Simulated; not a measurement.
MnSn$_{13}$S$_{28}$ (cell with a defect)

The calculation's input:

```
crystal:
  lattice:
    - [-1.8342528492, 9.5310573866, 0.0]
    - [9.1712642463, -3.1770191289, 0.0]
    - [0.0, 0.0, -11.6526799943]
  atoms:
    - { symbol: Mn, position: [0.2380952381, 0.0476190476, 0.3744123799], spin: 1.0 }
    - { symbol: Sn, position: [0.3811152911, 0.472846599, 0.3751331409] }
    - { symbol: Sn, position: [0.6633179429, 0.3299059272, 0.3750037659] }
    - { symbol: Sn, position: [0.9558083585, 0.1905548729, 0.3750037659] }
    - { symbol: Sn, position: [0.5203027365, 0.9045989946, 0.3751331409] }
    - { symbol: Sn, position: [0.8128676867, 0.7654115492, 0.3751331409] }
    - { symbol: Sn, position: [0.0951594129, 0.6223963428, 0.3750037659] }
    - { symbol: Sn, position: [0.1905927263, 0.2377556795, 0.874885689] }
    - { symbol: Sn, position: [0.3332718179, 0.6665414212, 0.8748180187] }
    - { symbol: Sn, position: [0.6191728645, 0.5238732538, 0.8748180187] }
    - { symbol: Sn, position: [0.9047619048, 0.380952381, 0.8749234253] }
    - { symbol: Sn, position: [0.4757343818, 0.0951215594, 0.874885689] }
    - { symbol: Sn, position: [0.7618410319, 0.9524424679, 0.8748180187] }
    - { symbol: Sn, position: [0.0479586062, 0.8099799039, 0.874885689] }
    - { symbol: S, position: [0.1951887299, 0.2233301344, 0.2562357573] }
    - { symbol: S, position: [0.3318820086, 0.6639266947, 0.2486670723] }
    - { symbol: S, position: [0.621787591, 0.525098171, 0.2486670723] }
    - { symbol: S, position: [0.9047619048, 0.380952381, 0.2488228982] }
    - { symbol: S, position: [0.456712833, 0.0905255558, 0.2562357573] }
    - { symbol: S, position: [0.7606161147, 0.9538322771, 0.2486670723] }
    - { symbol: S, position: [0.0623841513, 0.8290014527, 0.2562357573] }
    - { symbol: S, position: [0.2380952381, 0.0476190476, 0.7482316011] }
    - { symbol: S, position: [0.3810527231, 0.4757275893, 0.7478975966] }
    - { symbol: S, position: [0.6665744224, 0.3334252843, 0.7479369757] }
    - { symbol: S, position: [0.9522890014, 0.1902919952, 0.7479369757] }
    - { symbol: S, position: [0.5232462948, 0.9046615626, 0.7478975966] }
    - { symbol: S, position: [0.8099866964, 0.7624679909, 0.7478975966] }
    - { symbol: S, position: [0.0954222905, 0.6191398633, 0.7479369757] }
    - { symbol: S, position: [0.2857234354, 0.8568311342, 0.0020152334] }
    - { symbol: S, position: [0.4288831515, 0.2860351583, 0.0020152334] }
    - { symbol: S, position: [0.7135901804, 0.1428059304, 0.0019604345] }
    - { symbol: S, position: [-0.0003208726, -9.1497e-06, 0.0020152334] }
    - { symbol: S, position: [0.5714285714, 0.7142857143, 0.0017831266] }
    - { symbol: S, position: [0.8577871786, 0.5721241053, 0.0019604345] }
    - { symbol: S, position: [0.1429083553, 0.4279271071, 0.0019604345] }
    - { symbol: S, position: [0.1443466329, 0.4313467108, 0.5016500408] }
    - { symbol: S, position: [0.2808766209, 0.8723377681, 0.4938962243] }
    - { symbol: S, position: [0.5714285714, 0.7142857143, 0.5014987207] }
    - { symbol: S, position: [0.8543675749, 0.5701427793, 0.5016500408] }
    - { symbol: S, position: [0.4133765176, 0.2656817099, 0.4938962243] }
    - { symbol: S, position: [0.7155715064, 0.1413676528, 0.5016500408] }
    - { symbol: S, position: [0.0200325758, 0.0048376648, 0.4938962243] }
  host:
    lattice:
      - [3.6685056985, 0.0, 0.0]
      - [-1.8342528492, 3.1770191289, 0.0]
      - [0.0, 0.0, 11.6526799943]
    atoms:
      - { symbol: Sn, position: [0.3333333333, 0.6666666667, 0.6250803662] }
      - { symbol: Sn, position: [0.6666666667, 0.3333333333, 0.1250803662] }
      - { symbol: S, position: [0.6666666667, 0.3333333333, 0.7518804125] }
      - { symbol: S, position: [0.3333333333, 0.6666666667, 0.2518804125] }
      - { symbol: S, position: [0.0, 0.0, -0.0019587787] }
      - { symbol: S, position: [0.0, 0.0, 0.4980412213] }
basis:
  ecutwfc: 420
  xc_grid: 2
kpoints:
  mp_grid: { grid: [2, 2, 2], shift: [0.0, 0.0, 0.0] }
hamiltonian:
  xc: pbe
  dispersion: d3bj
scf:
  occupations: { method: gaussian, width: 0.01 }
output:
  forces: true
  stress: false
  eigenvalues: true
  populations: true
  charged_corrections:
    defect_position: [0.23809524, 0.04761905, 0.37491963]
    epsilon: [[18.9408, 0.0, 0.0], [0.0, 18.9408, 0.0], [0.0, 0.0, 7.1365]]
  write_density: true
  write_potential: true
  elf: true
  volumetric_format: npy
magnetization:
  spin_polarized: true
relax:
  adjacent_minimum: "off"
  f_tol: 0.025
  max_steps: 45
```

Launched as:

```sh
dft run input.yaml --threads 4 --pin off --max-ram 6144MiB --backend cpu --events-out ev --progress --plain --runs-dir out
```

The fields are those of the relaxed geometry.

Spin-polarised.

All numbers below come from an electronic-structure code, DFT PBE+D3(BJ), scalar-relativistic, plane waves, PAW.

In a PAW calculation such maps are meaningful between the atoms, not at the nuclei.

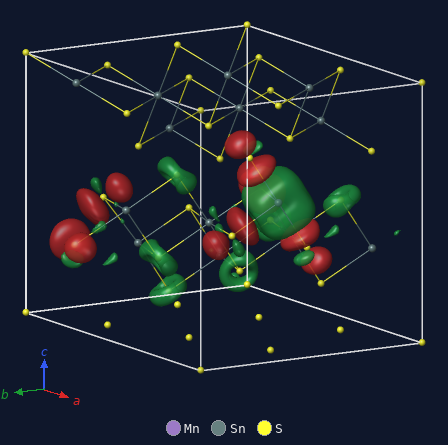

Figure 1. Isosurfaces of the magnetisation density (up minus down) at +0.008 (green) and −0.008 e/Å³ (red), seen at an oblique angle. Sticks mark near contacts.

Which atoms carry the moments, and with what signs?

Answer. The spin density sits on Mn: +2.8 μB in one cell of 42 atoms: a single local moment. The cell of the calculation (42 atoms) carries 3.0 μB of net spin moment.

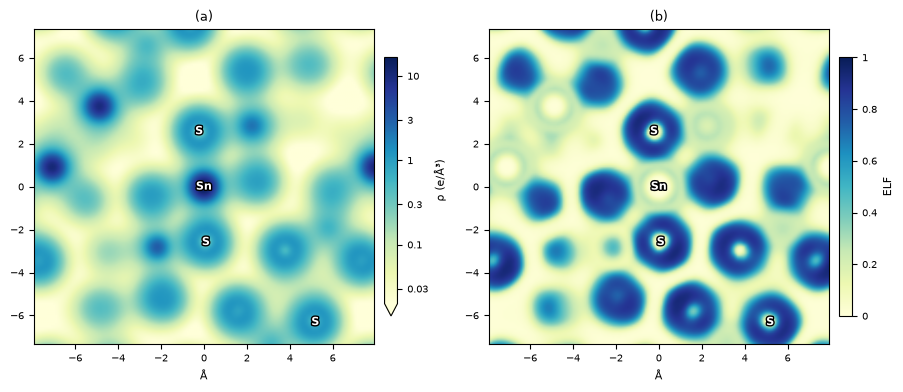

Figure 2. (a) valence electron density; (b) electron localisation function on the (111) plane of the calculation cell.

Describe what can be read from this map.

Answer. The plane passes through Sn and S nuclei. Atoms just off the plane (Mn, 0.6 Å away, Sn, 0.3 Å away and S, 0.3 Å away) can leave unmarked features too. Sn–S (2.58 Å): the density is about 0.44 e/Å³ at the midpoint; the ELF peaks at about 0.85 in the valence shell of S, 0.8 Å from its nucleus, and is about 0.55 at the midpoint. Between the atoms the lowest density in this plane is 0.009 e/Å³. The ELF also peaks beside S, away from the bonds: non-bonding electrons, paired or unpaired.

Does the calculation give a band gap?

Answer. It is gapped, with a Kohn–Sham gap of 0.62 eV on the k-point mesh (the band edges may lie off the mesh, which would make the gap smaller).

Cost: the PBE+D3(BJ) relaxation behind this (42 atoms in its input) took 96 s on 4 threads of Arm Neoverse V2, with a peak memory of 4.5 GiB. The machine was shared with other jobs. The program was a development build.
